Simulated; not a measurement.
# H7NOSSi2: reading failed and doubtful runs

3 inputs were typed for H7NOSSi2. Each is run as it stands; the log then has to tell whether the result can be used.

Computed with an electronic-structure code, Gaussian basis. Level: the settings change from run to run.

## (1) The molecule

The structure was relaxed beforehand with PBE0-D4 in a triple-zeta def2 set.

SMILES `N[SiH](O)S[SiH3]`, 12 atoms, charge 0, spin multiplicity 1.

Atoms are counted from 1 here; the program's logs count them from 0.

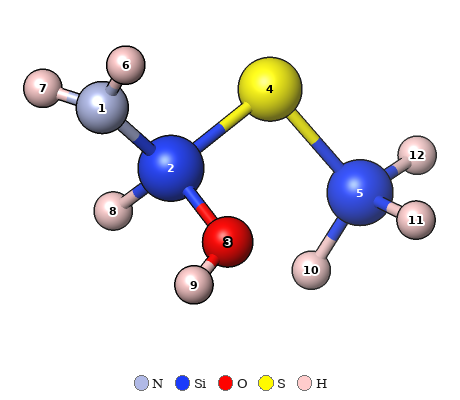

The structure; nitrogen light blue, silicon blue, oxygen red, sulfur yellow, hydrogen pink; atoms are numbered from 1 in the order of the file.

## (2) Attempt 1

Contents of in.yaml:

```yaml
crystal:
  periodic: [false, false, false]
  atoms:
    - {symbol: N, position_ang: [-2.292152, -0.698398, 0.657900]}
    - {symbol: Si, position_ang: [-0.657050, -0.606441, 0.194777]}
    - {symbol: O, position_ang: [0.327317, -0.188778, 1.443436]}
    - {symbol: S, position_ang: [-0.313561, 0.914465, -1.256488]}
    - {symbol: Si, position_ang: [1.807131, 1.092585, -1.027526]}
    - {symbol: H, position_ang: [-2.809681, 0.118690, 0.939536]}
    - {symbol: H, position_ang: [-2.889606, -1.397180, 0.247705]}
    - {symbol: H, position_ang: [-0.314837, -1.946158, -0.341926]}
    - {symbol: H, position_ang: [0.321976, -0.771244, 2.205919]}
    - {symbol: H, position_ang: [2.432366, -0.247867, -0.896280]}
    - {symbol: H, position_ang: [2.171440, 1.932113, 0.137659]}
    - {symbol: H, position_ang: [2.293655, 1.743009, -2.270714]}
basis:
  gaussian: {orbitals: cc-pVDZ}
hamiltonian: {xc: {name: HF}}
correlation: {method: mp2, frozen_orbitals: {N: 9}}
```

Launch:

```sh
dft run in.yaml --threads 4 --pin off --events-out ev --progress --plain --max-ram 10444MiB
```

Log:

```text
Functional definition: HF
  name "HF"
  cite "Fock, Z. Phys. 61, 126 (1930) doi:10.1007/BF01340294"
  parent pbe
  exchange = exact_x
  correlation = 0
Error: "frozen_orbitals" has no count for Si
```

It took 0.05 s on 4 threads of Arm Neoverse V2, shared host.

What is wrong: Refused before any calculation. Frozen orbitals are typed for one element alone, and the program wants a count for each. Fix: leave frozen_orbitals out, or give every element a count that its core really has.

## (3) Attempt 2

Contents of in.yaml:

```yaml
crystal:
  periodic: [false, false, false]
  atoms:
    - {symbol: N, position_ang: [-2.281278, -0.700210, 0.539670]}
    - {symbol: Si, position_ang: [-0.416471, -0.557255, 0.276757]}
    - {symbol: O, position_ang: [0.382659, -0.250155, 1.244676]}
    - {symbol: S, position_ang: [-0.073253, 0.931188, -1.224899]}
    - {symbol: Si, position_ang: [1.920702, 0.906768, -1.023121]}
    - {symbol: H, position_ang: [-2.908685, 0.048689, 0.817738]}
    - {symbol: H, position_ang: [-2.896872, -1.383268, -0.013339]}
    - {symbol: H, position_ang: [-0.448366, -2.166022, -0.243366]}
    - {symbol: H, position_ang: [0.850594, -0.715785, 2.146010]}
    - {symbol: H, position_ang: [2.441998, -0.453123, -1.077573]}
    - {symbol: H, position_ang: [2.236796, 1.875984, 0.248583]}
    - {symbol: H, position_ang: [2.241101, 1.671005, -2.449992]}
basis:
  gaussian: {orbitals: def2-SVP, final_grid: {core_spheres: 8, valence_spheres: 7, degree: 23}, nuclear_model: gaussian}
magnetization: {spin_polarized: true, initial_magnetization: 3}
hamiltonian: {xc: {name: LC-wPBE}}
accuracy: high
```

The command is unchanged.

Log:

```text
Error: a molecule whose nuclei and cores have a total charge of 66 cannot have a net charge of 0 together with 3 unpaired electrons
```

It took 0.05 s on 4 threads of Arm Neoverse V2, shared host.

**Diagnosis.** Refused before any calculation. The number of unpaired electrons doesn't fit the electron count. Its coordinates are also moved off the relaxed structure. To mend it, make charge and initial_magnetization agree: an even electron count takes an even number of unpaired electrons.

## (4) Attempt 3

Contents of in.yaml:

```yaml
crystal:
  periodic: [true, true, true]
  atoms:
    - {symbol: N, position_ang: [-2.292152, -0.698398, 0.657900]}
    - {symbol: Si, position_ang: [-0.657050, -0.606441, 0.194777]}
    - {symbol: O, position_ang: [0.327317, -0.188778, 1.443436]}
    - {symbol: S, position_ang: [-0.313561, 0.914465, -1.256488]}
    - {symbol: Si, position_ang: [1.807131, 1.092585, -1.027526]}
    - {symbol: H, position_ang: [-2.809681, 0.118690, 0.939536]}
    - {symbol: H, position_ang: [-2.889606, -1.397180, 0.247705]}
    - {symbol: H, position_ang: [-0.314837, -1.946158, -0.341926]}
    - {symbol: H, position_ang: [0.321976, -0.771244, 2.205919]}
    - {symbol: H, position_ang: [2.432366, -0.247867, -0.896280]}
    - {symbol: H, position_ang: [2.171440, 1.932113, 0.137659]}
    - {symbol: H, position_ang: [2.293655, 1.743009, -2.270714]}
basis:
  gaussian: {orbitals: 6-31G, fitting: {mean_field: def2-universal-jkfit}}
total_charge: 1
magnetization: {spin_polarized: true, initial_magnetization: 1}
hamiltonian: {xc: {name: r2SCAN50}, pseudopotentials: {relativity: scalar}}
output: {forces: true}
```

Same command.

Log:

```text
Error: YAML parse error: error: line 2 column 3: crystal: missing field `lattice` (a structure is typed as `lattice` and `atoms`, a molecule's as `atoms` in Å alone, or read from a run's directory, `checkpoint`)
 --> <input>:2:3
  |
1 | crystal:
2 |   periodic: [true, true, true]
  |   ^ crystal: missing field `lattice` (a structure is typed as `lattice` and `atoms`, a molecule's as `atoms` in Å alone, or read from a run's directory, `checkpoint`)
3 |   atoms:
4 |     - {symbol: N, position_ang: [-2.292152, -0.698398, 0.657900]}
  |
```

Run time: 0.05 s. Hardware: 4 threads of Arm Neoverse V2, shared host.

What is wrong: Refused before any calculation. The molecule is marked periodic without a cell. It also asks for charge 1 and multiplicity 2, another species or state than the molecule above. Cure: set periodic to false, or give a lattice, and set charge and spin to those of the species named.

## (5) Summary

| attempt | level | ended | cause | time |
| --- | --- | --- | --- | --- |
| 1 | MP2/cc-pVDZ | refused | frozen orbitals are typed for one element alone, and the program wants a count for each | 0.05 s |
| 2 | LC-wPBE/def2-SVP | refused | the number of unpaired electrons doesn't fit the electron count | 0.05 s |
| 3 | r2SCAN50/6-31G | refused | the molecule is marked periodic without a cell | 0.05 s |

In words: 3 refused. A refusal costs next to no computing time.
